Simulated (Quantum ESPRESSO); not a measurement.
# ZrO2 (Cubic zirconia): modes at Γ and the response to a field, part 2 of 4

Aim: the zone-centre modes of ZrO2 (Cubic zirconia).

Quantum ESPRESSO 7.5; DFT LDA, scalar-relativistic, plane waves, JTH PAW pseudopotentials.

So far. Step 2 (A probe with smearing): A gap of 3.3 eV opens on this mesh, so the crystal is taken as an insulator; the start stands at -7.5 GPa.

The database entry behind the starting cell differs from later determinations by our own check (about 0.5 % short), so it need not match the best structure at ambient conditions.

## (5) Linear response at Γ

At q = 0 one unit cell holds all displacements; symmetry groups them into irreducible representations that are solved one by one. The response to a field gives ε∞ and the Born charges, which polar modes need.

Input file ph.in:

```
phonons
 &inputph
    prefix='x',
    outdir='./tmp',
    fildyn='g.dyn',
    tr2_ph=1.0d-18,
    epsil=.true.,
 /
0.000000000000 0.000000000000 0.000000000000
```

Launch:

```bash
$ OMP_NUM_THREADS=1 mpirun -n 4 ph.x -nk 4 -in ph.in > ph.out
```

What it wrote:

```text
[banners, grids, parts of the stress and lines that vanish by symmetry left out]
[banner, memory and clock lines left out]
Program PHONON v.7.5

     ./tmp/x.save/

     file Zr.upf: wavefunction(s)  5S 5P 4D 0D renormalized
     file O.upf: wavefunction(s)  0S 2P 0P renormalized

     IMPORTANT: XC functional enforced from input :
     Exchange-correlation= PW
                           (   1   4   0   0   0   0   0)
     Any further DFT definition will be discarded
     Please, verify this is what you really want

     G-vector sticks info

     Check: negative core charge=   -0.000002
     Reading collected, re-writing distributed wavefunctions in ./tmp/

     Number and degeneracy of irreps per q-point
       N         xq(1)         xq(2)         xq(3)   N irreps
       1   0.000000000   0.000000000   0.000000000       3
        3   3   3

     Calculation of q =    0.0000000   0.0000000   0.0000000

     phonons

     bravais-lattice index     =            0
     lattice parameter (alat)  =       6.7125  a.u.
     unit-cell volume          =     213.8637 (a.u.)^3
     number of atoms/cell      =            3
     number of atomic types    =            2
     kinetic-energy cut-off    =      60.0000  Ry
     charge density cut-off    =     480.0000  Ry
     convergence threshold     =      1.0E-18
     beta                      =       0.7000
     number of iterations used =            4
     Exchange-correlation= PW
                           (   1   4   0   0   0   0   0)

     celldm(1)=    6.71250  celldm(2)=    0.00000  celldm(3)=    0.00000
     celldm(4)=    0.00000  celldm(5)=    0.00000  celldm(6)=    0.00000

     crystal axes: (cart. coord. in units of alat)
               a(1) = ( -0.7071  0.0000  0.7071 )
               a(2) = (  0.0000  0.7071  0.7071 )
               a(3) = ( -0.7071  0.7071  0.0000 )

     reciprocal axes: (cart. coord. in units 2 pi/alat)
               b(1) = ( -0.7071 -0.7071  0.7071 )
               b(2) = (  0.7071  0.7071  0.7071 )
               b(3) = ( -0.7071  0.7071 -0.7071 )

     Atoms inside the unit cell:

     Cartesian axes

     site n.  atom      mass           positions (alat units)
        1  Zr     91.2240   tau(    1) = (    0.00000    0.00000    0.00000  )
        2  O      15.9990   tau(    2) = (   -1.06066    1.06066    1.06066  )
        3  O      15.9990   tau(    3) = (   -0.35355    0.35355    0.35355  )

     Computing dynamical matrix for
                    q = (   0.0000000   0.0000000   0.0000000 )

     49 Sym.Ops. (with q -> -q+G )

     G cutoff =  547.8347  (  38013 G-vectors)     FFT grid: ( 48, 48, 48)
     G cutoff =  273.9173  (  13443 G-vectors)  smooth grid: ( 36, 36, 36)
     number of k points=    29
                       cart. coord. in units 2pi/alat
        k(    1) = (   0.0000000   0.0000000   0.0000000), wk =   0.0039062
        k(    2) = (  -0.0883883   0.0883883  -0.0883883), wk =   0.0312500
        k(    3) = (  -0.1767767   0.1767767  -0.1767767), wk =   0.0312500
        [... further k-points left out ...]

     PseudoPot. # 1 for Zr read from file:
     ./pseudo/Zr.upf
     Pseudo is Projector augmented-wave + core cor, Zval = 12.0
     Shape of augmentation charge: BESSEL
     Using radial grid of 1072 points,  6 beta functions with:
                l(1) =   0
                l(2) =   0
                l(3) =   1
                l(4) =   1
                l(5) =   2
                l(6) =   2
     Q(r) pseudized with 0 coefficients

     PseudoPot. # 2 for O  read from file:
     ./pseudo/O.upf
     Pseudo is Projector augmented-wave + core cor, Zval =  6.0
     Shape of augmentation charge: SINC**2
     Using radial grid of  943 points,  4 beta functions with:
                l(1) =   0
                l(2) =   0
                l(3) =   1
                l(4) =   1
     Q(r) pseudized with 0 coefficients

     Mode symmetry, O_h (m-3m)  point group:

     Electric field:
     Dielectric constant
     Born effective charges as d Force / d E

     Atomic displacements:
     There are    3 irreducible representations

     Representation     1      3 modes -  To be done

     Representation     2      3 modes -  To be done

     Representation     3      3 modes -  To be done

     Alpha used in Ewald sum =   2.8000

     Electric Fields Calculation

      iter #   1   av.it.:   7.3
      thresh= 1.000E-02 alpha_mix =  0.700 |ddv_scf|^2 =  1.797E-08

      iter #   2   av.it.:  13.3
      thresh= 1.340E-05 alpha_mix =  0.700 |ddv_scf|^2 =  7.006E-10

      iter #   3   av.it.:  13.2
      thresh= 2.647E-06 alpha_mix =  0.700 |ddv_scf|^2 =  2.766E-11

      iter #   4   av.it.:  13.2
      thresh= 5.260E-07 alpha_mix =  0.700 |ddv_scf|^2 =  7.537E-13

      iter #   5   av.it.:  13.0
      thresh= 8.681E-08 alpha_mix =  0.700 |ddv_scf|^2 =  1.434E-14

      iter #   6   av.it.:  12.9
      thresh= 1.197E-08 alpha_mix =  0.700 |ddv_scf|^2 =  2.507E-17

      iter #   7   av.it.:  13.2
      thresh= 5.007E-10 alpha_mix =  0.700 |ddv_scf|^2 =  1.458E-18

      iter #   8   av.it.:  13.5
      thresh= 1.208E-10 alpha_mix =  0.700 |ddv_scf|^2 =  4.925E-21

     End of electric fields calculation

          Dielectric constant in cartesian axis

          (       5.803861555      -0.000000000      -0.000000000 )
          (      -0.000000000       5.803861555       0.000000000 )
          (      -0.000000000       0.000000000       5.803861555 )

          Effective charges (d Force / dE) in cartesian axis without acoustic sum rule applied (asr)

           atom    1  Zr    Mean Z*:        5.73631
      Ex  (        5.73631        0.00000       -0.00000 )
      Ey  (        0.00000        5.73631        0.00000 )
      Ez  (       -0.00000        0.00000        5.73631 )
           atom    2  O     Mean Z*:       -2.86368
      Ex  (       -2.86368       -0.00000       -0.00000 )
      Ey  (       -0.00000       -2.86368        0.00000 )
      Ez  (       -0.00000        0.00000       -2.86368 )
           atom    3  O     Mean Z*:       -2.86368
      Ex  (       -2.86368       -0.00000       -0.00000 )
      Ey  (       -0.00000       -2.86368       -0.00000 )
      Ez  (       -0.00000        0.00000       -2.86368 )

          Effective charges Sum: Mean:        0.00896
              0.00896       -0.00000       -0.00000
             -0.00000        0.00896        0.00000
             -0.00000        0.00000        0.00896

          Effective charges (d Force / dE) in cartesian axis with asr applied:
           atom    1  Zr    Mean Z*:        5.73333
      E*x (        5.73333        0.00000       -0.00000 )
      E*y (        0.00000        5.73333        0.00000 )
      E*z (       -0.00000       -0.00000        5.73333 )
           atom    2  O     Mean Z*:       -2.86666
      E*x (       -2.86666       -0.00000        0.00000 )
      E*y (       -0.00000       -2.86666        0.00000 )
      E*z (        0.00000        0.00000       -2.86666 )
           atom    3  O     Mean Z*:       -2.86666
      E*x (       -2.86666       -0.00000       -0.00000 )
      E*y (       -0.00000       -2.86666       -0.00000 )
      E*z (       -0.00000       -0.00000       -2.86666 )

     Representation #   1 modes #   1   2   3

     Self-consistent Calculation

      iter #   1   av.it.:   7.2
      thresh= 1.000E-02 alpha_mix =  0.700 |ddv_scf|^2 =  6.156E-07

      iter #   2   av.it.:  13.0
      thresh= 7.846E-05 alpha_mix =  0.700 |ddv_scf|^2 =  1.457E-08

      iter #   3   av.it.:  13.0
      thresh= 1.207E-05 alpha_mix =  0.700 |ddv_scf|^2 =  7.014E-12

      iter #   4   av.it.:  13.6
      thresh= 2.648E-07 alpha_mix =  0.700 |ddv_scf|^2 =  6.282E-14

      iter #   5   av.it.:  12.5
      thresh= 2.506E-08 alpha_mix =  0.700 |ddv_scf|^2 =  1.987E-16

      iter #   6   av.it.:  12.5
      thresh= 1.410E-09 alpha_mix =  0.700 |ddv_scf|^2 =  3.932E-18

[...]
End of self-consistent calculation

     Convergence has been achieved

     Representation #   2 modes #   4   5   6

     Self-consistent Calculation

[...]
End of self-consistent calculation

     Convergence has been achieved

     Representation #   3 modes #   7   8   9

     Self-consistent Calculation

[...]
iter #   2   av.it.:  13.5
      thresh= 8.862E-05 alpha_mix =  0.700 |ddv_scf|^2 =  5.585E-08

      iter #   3   av.it.:  13.3
      thresh= 2.363E-05 alpha_mix =  0.700 |ddv_scf|^2 =  7.360E-11

      iter #   4   av.it.:  13.0
      thresh= 8.579E-07 alpha_mix =  0.700 |ddv_scf|^2 =  1.083E-12

      iter #   5   av.it.:  13.1
      thresh= 1.041E-07 alpha_mix =  0.700 |ddv_scf|^2 =  1.362E-14

      iter #   6   av.it.:  13.2
      thresh= 1.167E-08 alpha_mix =  0.700 |ddv_scf|^2 =  1.214E-16

      iter #   7   av.it.:  12.7
      thresh= 1.102E-09 alpha_mix =  0.700 |ddv_scf|^2 =  2.389E-18

      iter #   8   av.it.:  12.8
      thresh= 1.546E-10 alpha_mix =  0.700 |ddv_scf|^2 =  1.714E-20

     End of self-consistent calculation

     Convergence has been achieved

     Number of q in the star =    1
     List of q in the star:
          1   0.000000000   0.000000000   0.000000000

          Dielectric constant in cartesian axis

          (       5.803861555      -0.000000000      -0.000000000 )
          (      -0.000000000       5.803861555       0.000000000 )
          (      -0.000000000       0.000000000       5.803861555 )

          Effective charges (d Force / dE) in cartesian axis without acoustic sum rule applied (asr)

           atom    1  Zr    Mean Z*:        5.73631
      Ex  (        5.73631        0.00000       -0.00000 )
      Ey  (        0.00000        5.73631        0.00000 )
      Ez  (       -0.00000        0.00000        5.73631 )
           atom    2  O     Mean Z*:       -2.86368
      Ex  (       -2.86368       -0.00000       -0.00000 )
      Ey  (       -0.00000       -2.86368        0.00000 )
      Ez  (       -0.00000        0.00000       -2.86368 )
           atom    3  O     Mean Z*:       -2.86368
      Ex  (       -2.86368       -0.00000       -0.00000 )
      Ey  (       -0.00000       -2.86368       -0.00000 )
      Ez  (       -0.00000        0.00000       -2.86368 )

          Effective charges Sum: Mean:        0.00896
              0.00896       -0.00000       -0.00000
             -0.00000        0.00896        0.00000
             -0.00000        0.00000        0.00896

          Effective charges (d Force / dE) in cartesian axis with asr applied:
           atom    1  Zr    Mean Z*:        5.73333
      E*x (        5.73333        0.00000       -0.00000 )
      E*y (        0.00000        5.73333        0.00000 )
      E*z (       -0.00000       -0.00000        5.73333 )
           atom    2  O     Mean Z*:       -2.86666
      E*x (       -2.86666       -0.00000        0.00000 )
      E*y (       -0.00000       -2.86666        0.00000 )
      E*z (        0.00000        0.00000       -2.86666 )
           atom    3  O     Mean Z*:       -2.86666
      E*x (       -2.86666       -0.00000       -0.00000 )
      E*y (       -0.00000       -2.86666       -0.00000 )
      E*z (       -0.00000       -0.00000       -2.86666 )

     Diagonalizing the dynamical matrix

     q = (    0.000000000   0.000000000   0.000000000 )

 **************************************************************************
     freq (    1) =      -0.032774 [THz] =      -1.093226 [cm-1]
     freq (    2) =      -0.032774 [THz] =      -1.093226 [cm-1]
     freq (    3) =      -0.032774 [THz] =      -1.093226 [cm-1]
     freq (    4) =       7.958326 [THz] =     265.461196 [cm-1]
     freq (    5) =       7.958326 [THz] =     265.461196 [cm-1]
     freq (    6) =       7.958326 [THz] =     265.461196 [cm-1]
     freq (    7) =      17.427773 [THz] =     581.327918 [cm-1]
     freq (    8) =      17.427773 [THz] =     581.327918 [cm-1]
     freq (    9) =      17.427773 [THz] =     581.327918 [cm-1]
 **************************************************************************

     Mode symmetry, O_h (m-3m)  point group:

     freq (   1-   3) =         -1.1  [cm-1]   --> T_1u G_15  G_4- I
     freq (   4-   6) =        265.5  [cm-1]   --> T_1u G_15  G_4- I
     freq (   7-   9) =        581.3  [cm-1]   --> T_2g G_25' G_5+ R
```

Wall time 2.1 min (4 MPI ranks of Arm Neoverse V2, shared host); 8.2 min of CPU time.

Numbers from this step:

- miss of the charge sum rule: 0.008950 e
- largest acoustic frequency at the zone centre before the sum rule: -1.09 cm⁻¹
- highest optical zone-centre mode (no LO-TO term): 581.3 cm⁻¹
- lowest optical zone-centre mode: 265.5 cm⁻¹
- mean high-frequency dielectric constant: 5.804
- largest Born charge in size (third of the trace): 5.736 e

Born charge (rows field, columns displacement), before the sum rule (e), principal values of the symmetric part by kind of site:

| atom | atoms with these values | low | middle | high | mean |
| --- | --- | --- | --- | --- | --- |
| Zr1 | 1 | 5.74 | 5.74 | 5.74 | 5.74 |
| O2 | 2 | -2.86 | -2.86 | -2.86 | -2.86 |

In full for Zr1:

```
5.74 0.00 0.00
0.00 5.74 0.00
0.00 0.00 5.74
```

High-frequency dielectric tensor:

```
5.80 0.00 0.00
0.00 5.80 0.00
0.00 0.00 5.80
```

The acoustic modes at Γ come out as far as 1.1 cm⁻¹ from zero, where they should vanish, a small numerical error; the Born charges miss their sum rule by 0.0089 e, which is good.

## (6) Zone-centre analysis

A rigid shift of the crystal must cost nothing, but grids and finite bases break this; the acoustic sum rule is imposed before the matrix is diagonalised again. With Born charges the intensities follow, and the static dielectric tensor.

Input file dynmat.in:

```
 &input
    fildyn='g.dyn',
    asr='simple',
    fileig='dynmat.eig',
    lperm=.true.,
 /
```

Launch:

```bash
$ dynmat.x -in dynmat.in > dynmat.out
```

What it wrote:

```text
[banner, memory and clock lines left out]
Program DYNMAT v.7.5

     Reading Dynamical Matrix from file g.dyn
     ...Force constants read
     ...epsilon and Z* read
     A direction for q was not specified:TO-LO splitting will be absent

     Polarizability (A^3 units)
     multiply by 0.384425 for Clausius-Mossotti correction
        12.114934   -0.000000   -0.000000
        -0.000000   12.114934    0.000000
        -0.000000    0.000000   12.114934

     IR activities are in (D/A)^2/amu units

# mode   [cm-1]    [THz]      IR
    1     -0.00   -0.0000    0.0000
    2      0.00    0.0000    0.0000
    3      0.00    0.0000    0.0000
    4    265.47    7.9586   32.0139
    5    265.47    7.9586   32.0139
    6    265.47    7.9586   32.0139
    7    581.33   17.4279    0.0000
    8    581.33   17.4279    0.0000
    9    581.33   17.4279    0.0000

Electronic dielectric permittivity tensor (relative, adimensional)
         5.803862   -0.000000   -0.000000
        -0.000000    5.803862    0.000000
        -0.000000    0.000000    5.803862

 ... with zone-center polar mode contributions
        36.375740    0.000000   -0.000000
         0.000000   36.375740    0.000000
        -0.000000    0.000000   36.375740

[end of the log left out, with the tail of the file of modes that dynmat.x writes under the same name]
```

The job ended after 0.45 s (1 thread).

Read from the output:

```yaml
mean_static_dielectric_constant: 36.38
```

Unit eigenvectors of the mass-weighted matrix after the sum rule; no LO-TO term. Modes at Γ, with each element's share of the kinetic energy:

| mode | frequency (cm⁻¹) | symmetry | Zr % | O % |
| --- | --- | --- | --- | --- |
| 1 | 0.0 | acoustic | 74 | 26 |
| 2 | 0.0 | acoustic | 74 | 26 |
| 3 | 0.0 | acoustic | 74 | 26 |
| 4 | 265.5 | T1u | 26 | 74 |
| 5 | 265.5 | T1u | 26 | 74 |
| 6 | 265.5 | T1u | 26 | 74 |
| 7 | 581.3 | T2g | 0 | 100 |
| 8 | 581.3 | T2g | 0 | 100 |
| 9 | 581.3 | T2g | 0 | 100 |

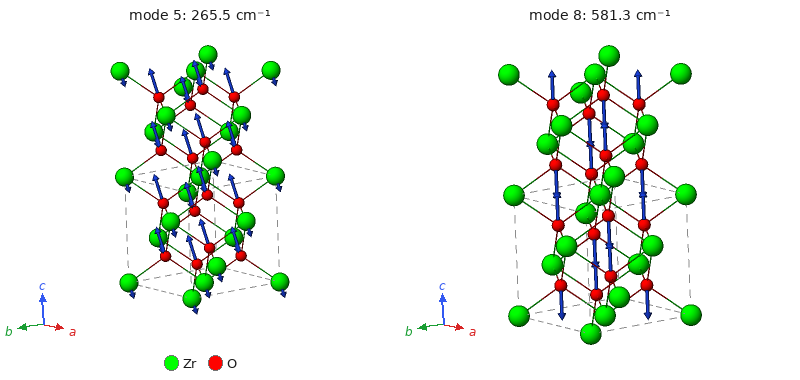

Displacement patterns of modes 5 and 8 at Γ; arrows are exaggerated. 1×1×2 conventional cells are drawn. Some periodic images of atoms are drawn too.

Degenerate modes summed, no LO-TO term. Lines of the infrared spectrum (strongest = 100):

| position (cm⁻¹) | lines merged | label | IR intensity, relative |
| --- | --- | --- | --- |
| 265 | 3 | T1u | 100 |
| 581 | 3 | T2g | 0.0 |

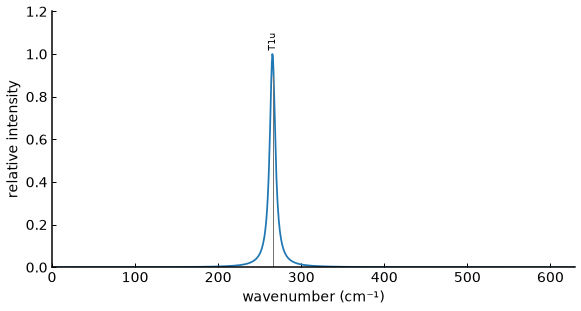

The infrared spectrum, broadened with Lorentzians of width 8 cm⁻¹; bars mark the lines.

Static dielectric tensor (ions relaxed, fixed cell):

```
36.38  0.00  0.00
 0.00 36.38  0.00
 0.00  0.00 36.38
```

The rule moves no optical mode by more than 0.1 cm⁻¹.

## (7) Modes along a direction of q (1 0 0)

A longitudinal polar mode sets up a macroscopic field that stiffens it; the term hangs on the direction from which q goes to zero.

Input file dynmat.in:

```
 &input
    fildyn='g.dyn',
    asr='simple',
    fileig='dynmat.eig',
    q(1)=1.0,
    q(2)=0.0,
    q(3)=0.0,
 /
```

Launch:

```bash
$ dynmat.x -in dynmat.in > dynmat.out
```

What it wrote:

```text
[banner, memory and clock lines left out]
Program DYNMAT v.7.5

     Reading Dynamical Matrix from file g.dyn
     ...Force constants read
     ...epsilon and Z* read

     Polarizability (A^3 units)
     multiply by 0.384425 for Clausius-Mossotti correction
        12.114934   -0.000000   -0.000000
        -0.000000   12.114934    0.000000
        -0.000000    0.000000   12.114934

     IR activities are in (D/A)^2/amu units

# mode   [cm-1]    [THz]      IR
    1     -0.00   -0.0000    0.0000
    2     -0.00   -0.0000    0.0000
    3      0.00    0.0000    0.0000
    4    265.47    7.9586   32.0139
    5    265.47    7.9586   32.0139
    6    581.33   17.4279    0.0000
    7    581.33   17.4279    0.0000
    8    581.33   17.4279    0.0000
    9    664.60   19.9243   32.0139

[end of the log left out, with the tail of the file of modes that dynmat.x writes under the same name]
```

Run time: 0.45 s. Hardware: 1 thread.

Read from the output:

* highest mode moved by the LO-TO term: 664.6 cm⁻¹

Zone-centre frequencies as printed; negative means imaginary. Modes:

| mode | frequency (cm⁻¹) |
| --- | --- |
| 1 | 0 |
| 2 | 0 |
| 3 | 0 |
| 4 | 265.5 |
| 5 | 265.5 |
| 6 | 581.3 |
| 7 | 581.3 |
| 8 | 581.3 |
| 9 | 664.6 |

The field moves one mode, from 266 to 665 cm⁻¹; the others stay.

## (8) Self-consistent run for the response, volume × 0.94

Bonds stiffen under compression, so frequencies follow the volume; the atoms are not relaxed anew.

Input file scf.in:

```
 &control
    calculation='scf',
    prefix='x',
    outdir='./tmp',
    pseudo_dir='./pseudo',
    tprnfor=.true.,
    tstress=.true.,
 /
 &system
    ibrav=0,
    nat=3,
    ntyp=2,
    ecutwfc=60.0,
    ecutrho=480.0,
    occupations='fixed',
    nbnd=14,
 /
 &electrons
    conv_thr=1.0d-12,
    mixing_beta=0.7,
    electron_maxstep=100,
 /
ATOMIC_SPECIES
 Zr     91.2240  Zr.upf
 O      15.9990  O.upf
CELL_PARAMETERS angstrom
    -2.460439947    0.000000000    2.460439947
     0.000000000    2.460439947    2.460439947
    -2.460439947    2.460439947    0.000000000
ATOMIC_POSITIONS crystal
 Zr     0.000000000   0.000000000   0.000000000
 O      0.750000000   0.750000000   0.750000000
 O      0.250000000   0.250000000   0.250000000
K_POINTS automatic
 8 8 8 0 0 0
```

Launch:

```bash
$ OMP_NUM_THREADS=1 mpirun -n 4 pw.x -nk 4 -in scf.in > scf.out
```

What it wrote:

```text
[banners, grids, parts of the stress and lines that vanish by symmetry left out]
[banner, memory and clock lines left out]
Program PWSCF v.7.5

[...]
kinetic-energy cutoff     =      60.0000  Ry
     charge density cutoff     =     480.0000  Ry
     scf convergence threshold =      1.0E-12
[...]
Exchange-correlation= SLA PW NOGX NOGC
                           (   1   4   0   0   0   0   0)
[...]
48 Sym. Ops., with inversion, found
[...]
number of k points=    29
[...]
End of self-consistent calculation
[...]
highest occupied, lowest unoccupied level (ev):    13.3974   16.8973
!    total energy              =    -381.23172033 Ry
[...]
convergence has been achieved in  18 iterations
[...]
atom    1 type  1   force =    -0.00000000    0.00000000   -0.00000000
     atom    2 type  2   force =    -0.00000000   -0.00000000    0.00000000
     atom    3 type  2   force =     0.00000000    0.00000000    0.00000000
     Total force =     0.000000     Total SCF correction =     0.000000
[...]
total   stress  (Ry/bohr**3)                   (kbar)     P=      185.78
[...]
XML data file, charge density, pseudopotentials, collected wavefunctions
```

Wall time 7.7 s (4 MPI ranks); 31 s of CPU time.

This step gave:

```
volume per atom   : 9.930 Å³
pressure          : 18.58 GPa
gap on the k-mesh : 3.500 eV
```

(Part 2 of 4 ends here.)

[Host names and launcher messages were left out of these logs when they were recorded.]

[Logs are printed without paths, hosts, clocks, repeated set-up lines and the standing remarks that a program may print on its own settings, such as how far it seeks lower states.]

[Hosts, paths, dates, database ids (printed as entryN), source tags and the programs' standing remarks are cut or masked in the printed files.]
